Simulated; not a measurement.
# Cost against accuracy in the optics of WSO (model structure), part 2 of 2

Aim: to see which settings the spectrum of WSO (model structure) depends on, and what each costs. The structure is a model built here, which may or may not match a known phase.

DFT, PBE, plane-wave PAW, default files, scalar-relativistic, independent-particle optical response without local fields.

So far. Step 4 (Biaxial strain, x -2.0 %, y -2.0 %): The static polarisability goes from 5.45 to 5.26 Å, the least direct gap goes from 2.33 to 2.57 eV, the onset goes from 2.33 to 2.57 eV and the strongest peak goes from 4.96 to 5.21 eV, at about the same cost. Step 5 (Spin-orbit coupling): The static polarisability goes from 5.45 to 5.50 Å, the least direct gap goes from 2.33 to 2.18 eV, the onset goes from 2.33 to 2.18 eV and the strongest peak goes from 4.96 to 5.03 eV, at 6.8 times the base run's time.

## (7) Sum at the mesh points, 18×18×1

How good is the plain sum over mesh points?

The input, input.yaml:

```yaml
crystal:
  lattice:
    - [3.00515375, 3.0e-09, 0.0]
    - [-1.5025768776, 2.6025394883, 0.0]
    - [0.0, 0.0, 29.46028243]
  atoms:
    - { symbol: W, position: [0.0, 0.0, 0.3298968388] }
    - { symbol: S, position: [0.3333333333, 0.6666666667, 0.2744031365] }
    - { symbol: O, position: [0.3333333333, 0.6666666667, 0.3694686933] }
  periodic: [true, true, false]
kpoints:
  mp_grid: { grid: [10, 10, 1] }
scf:
  occupations: { method: fixed }
hamiltonian:
  xc: pbe
  pseudopotentials: { kind: paw }
output:
  optics:
    e_range: [0, 10]
    de: 0.05
    sigma: 0.1
    nscf_kmesh: { grid: [18, 18, 1] }
    kdotp_interpolation: "off"
    bands: { spectra_wanted_up_to: 10 }
```

On the command line:

```console
> dft run input.yaml --threads 4 --pin off --max-ram 8192MiB --backend cpu --events-out ev --progress --plain --runs-dir out
```

Numbers of over 12 decimals in the logs are rounded to 6 here.

The program printed:

```text
[...]
Crystal: 3 atoms, lattice volume = 230.410 Å³
Basis set: ecut = 420 eV, 4359 PW (Γ)
Bands: 17, of which v1, the nominal top of the filled ones, is band 13 counted from 1 (12 counted from 0)
[...]
k-points: 14 of 100 (time reversal used)
[...]
SCF 1 converged in 13 iterations: F = -11855.677218 eV  dr2 = 6.89e-12
[...]
SCF converged after 13 iterations
Free energy (F): -11855.677218 eV
[...]
Fermi energy:    -5.614699 eV
[...]
(head of the table of spectra)
# eps_inf(xx yy zz) = 3.325914 3.325914 2.126299
# eps_inf_bands = all
# eps_inf_summed_bands(xx yy zz) = 3.288087 3.288087 2.075549
# eps_inf_completed(xx yy zz) = 3.325914 3.325914 2.126299
# k_sum = mesh_points (output.optics.kdotp_interpolation: off)
# eps_inf_relative_error = 0.0059
# f_sum_n_eff(xx yy zz) = 17.223838 17.223838 16.373959 of n_electrons = 26.000000
# f_sum_n_eff_momentum_only(xx yy zz) = 16.743848 16.743848 16.084918
# n_bands = 34
# n_bands_set_by = photon_energy
# valid_up_to_ev = 14.771042
# evaluated_top_ev = 91.050000
# all_electron_strengths = true
# band_completion = completed
# lanczos_steps = 9
# wanted_up_to_ev = 10.000000
```

It took 18 s on 4 threads of Arm Neoverse V2, shared host; peak memory 0.67 GiB.

Numbers from this step:

| Item | Value |
| --- | --- |
| static polarisability along x | 5.453 Å |
| least direct gap on the mesh | 2.328 eV |
| bands summed | 34 |
| spectra valid up to | 14.77 eV |
| electrons in the f-sum | 17.22 |

The sum runs over mesh points 0.13 Å⁻¹ apart with no interpolation, so peaks are partly noise of the mesh and static values carry its error.

The absorbance of the free sheet has structure finer than the step of the table below, so its rows give means over 0.5 eV, whole bins alone (the curve runs from 0 to 10 eV). Peaks (eV: height): base run 3.30: 16.1, 4.20: 18.1, 4.95: 27.9, 8.55: 17.6; sum at the mesh points, 18×18×1 3.20: 15.3, 4.20: 18.4, 4.95: 27.8, 5.95: 17.1, 8.55: 18.0, 8.95: 15.8.

The runs together. The absorbance of the free sheet by photon energy; means over each step:

```
photon energy (eV)  base run (%)  sum at the mesh points, 18×18×1 (%)
               1.5             0                                    0
               2.0         0.135                                0.133
               2.5          9.06                                 9.29
               3.0          13.2                                 13.1
               3.5          12.2                                 11.9
               4.0          10.5                                 10.6
               4.5          12.7                                 12.6
               5.0          22.4                                 22.4
               5.5          14.3                                 14.2
               6.0          15.5                                 15.8
               6.5          11.6                                 11.6
               7.0          10.3                                 9.88
               7.5          13.7                                 13.8
               8.0          12.4                                 12.3
               8.5          15.7                                 15.6
               9.0          12.6                                 12.7
               9.5          9.52                                 9.45
```

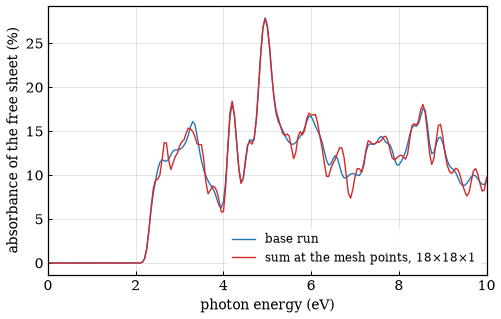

Absorbance of the free sheet against photon energy.

The static polarisability stays at 5.45 Å and the least direct gap stays at 2.33 eV, in 64 % of the base run's time.

## (8) Coarser mesh, 9×9×1

The spectrum is a sum over the zone, so the mesh is the first thing to converge.

Edit input.yaml of step 7 so:

```diff
@@ -22,4 +22,3 @@
     sigma: 0.1
-    nscf_kmesh: { grid: [18, 18, 1] }
-    kdotp_interpolation: "off"
+    nscf_kmesh: { grid: [9, 9, 1] }
     bands: { spectra_wanted_up_to: 10 }
```

The program printed:

```text
[...]
Crystal: 3 atoms, lattice volume = 230.410 Å³
Basis set: ecut = 420 eV, 4359 PW (Γ)
Bands: 17, of which v1, the nominal top of the filled ones, is band 13 counted from 1 (12 counted from 0)
[...]
k-points: 14 of 100 (time reversal used)
[...]
SCF 1 converged in 13 iterations: F = -11855.677218 eV  dr2 = 6.89e-12
[...]
SCF converged after 13 iterations
Free energy (F): -11855.677218 eV
[...]
Fermi energy:    -5.614699 eV
[...]
(head of the table of spectra)
# eps_inf(xx yy zz) = 3.326234 3.326234 2.126136
# eps_inf_bands = all
# eps_inf_summed_bands(xx yy zz) = 3.288513 3.288513 2.075761
# eps_inf_completed(xx yy zz) = 3.326234 3.326234 2.126136
# k_sum = mesh_cells
# eps2_relative_error = 0.0010
# eps_inf_relative_error = 0.0043
# f_sum_n_eff(xx yy zz) = 17.222800 17.222800 16.376501 of n_electrons = 26.000000
# f_sum_n_eff_momentum_only(xx yy zz) = 16.742806 16.742806 16.092023
# n_bands = 34
# n_bands_set_by = photon_energy
# valid_up_to_ev = 14.658270
# evaluated_top_ev = 91.300000
# all_electron_strengths = true
# band_completion = completed
# lanczos_steps = 10
# wanted_up_to_ev = 10.000000
# change_inside_cells = 0.0012 (estimated)
```

It took 13 s on 4 threads; peak memory 0.78 GiB.

Numbers from this step:

```
static polarisability along x                         : 5.454 Å
onset (0.5 % absorbance, or the direct gap if higher) : 2.336 eV
strongest absorbance peak                             : 4.955 eV
peak absorbance                                       : 27.91 %
least direct gap on the mesh                          : 2.336 eV
spectra valid up to                                   : 14.66 eV
program's estimate of the k-sum error in Im epsilon   : 0.1 %
```

The absorbance of the free sheet has structure finer than the step of the table below, so its rows give means over 0.5 eV, whole bins alone (the curve runs from 0 to 10 eV). Peaks (eV: height): base run 3.30: 16.1, 4.20: 18.1, 4.95: 27.9, 8.55: 17.6; coarser mesh, 9×9×1 3.30: 16.1, 4.20: 18.1, 4.95: 27.9, 8.55: 17.6.

The runs together. Absorbance of the free sheet against photon energy; means over each step:

```
photon energy (eV)  base run (%)  coarser mesh, 9×9×1 (%)
               1.5             0                        0
               2.0         0.135                    0.135
               2.5          9.06                     9.06
               3.0          13.2                     13.2
               3.5          12.2                     12.2
               4.0          10.5                     10.5
               4.5          12.7                     12.7
               5.0          22.4                     22.4
               5.5          14.3                     14.3
               6.0          15.5                     15.5
               6.5          11.6                     11.6
               7.0          10.3                     10.3
               7.5          13.7                     13.7
               8.0          12.4                     12.4
               8.5          15.7                     15.7
               9.0          12.6                     12.6
               9.5          9.52                     9.52
```

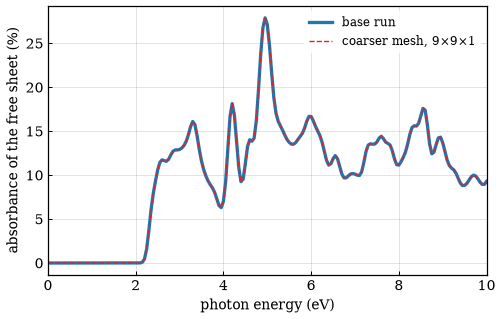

Absorbance of the free sheet, plotted against photon energy.

The static polarisability stays at 5.45 Å, the least direct gap goes from 2.33 to 2.34 eV, the onset goes from 2.33 to 2.34 eV and the strongest peak stays at 4.96 eV, in 46 % of the base run's time.

## (9) Cost and result

Missteps, static runs and runs along another axis are left out of this table.

Times are for 4 threads of Arm Neoverse V2, shared host. The runs compared:

```
no.                                                run  least direct gap on the mesh (eV)  static polarisability along x (Å)     time  memory (GiB)
  1                                           spectrum                              2.328                              5.453     29 s          0.98
  2                 biaxial strain, x -2.0 %, y -2.0 %                              2.568                              5.260     27 s          0.93
  3                                spin-orbit coupling                              2.181                              5.499  3.2 min           1.9
  4  sum at the mesh points, 18×18×1 (k not converged)                              2.328                              5.453     18 s          0.67
  5                                coarser mesh, 9×9×1                              2.336                              5.454     13 s          0.78
```

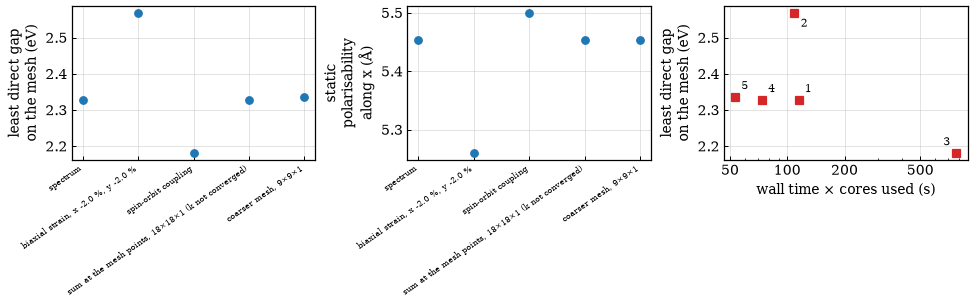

The series as plots; the last panel sets the first result against cost, with the runs numbered as in the table.

## (10) Summary of results

```
static polarisability along x                         : 5.45 Å
onset (0.5 % absorbance, or the direct gap if higher) : 2.33 eV
strongest absorbance peak                             : 4.96 eV
peak absorbance                                       : 27.9 %
```

In words: The static polarisability, missteps apart, moves most in “biaxial strain, x -2.0 %, y -2.0 %” (-4 %). It changes by under 1 % in “spin-orbit coupling”, “sum at the mesh points, 18×18×1” and “coarser mesh, 9×9×1”. Lines 0.1 eV wide carry a tail of absorption under the direct gap, past the threshold already at 2.20 eV. Across the runs of step 9 the least direct gap on the mesh runs from 2.18 eV (spin-orbit coupling) to 2.57 eV (biaxial strain, x -2.0 %, y -2.0 %), while the wall time spans a factor of 15. Excitons and phonon-assisted transitions are missing, and so are local fields; PBE gaps are as a rule too small, which pulls the onset down and the polarisability up. In the base run ε includes the program's bounded estimate of what the bands above those summed add. Spin-orbit coupling is left out of the base run although heavy atoms are present. In the base run the cell is 29.5 Å high, and the in-plane polarisability is (ε − 1) times that height over 4π; a run in another cell uses its own height.

[Logs are printed without paths, hosts, clocks, repeated set-up lines and the standing remarks that a program may print on its own settings, such as how far it seeks lower states.]

[Hosts, paths, dates, database ids (printed as entryN), source tags and the programs' standing remarks are cut or masked in the printed files.]
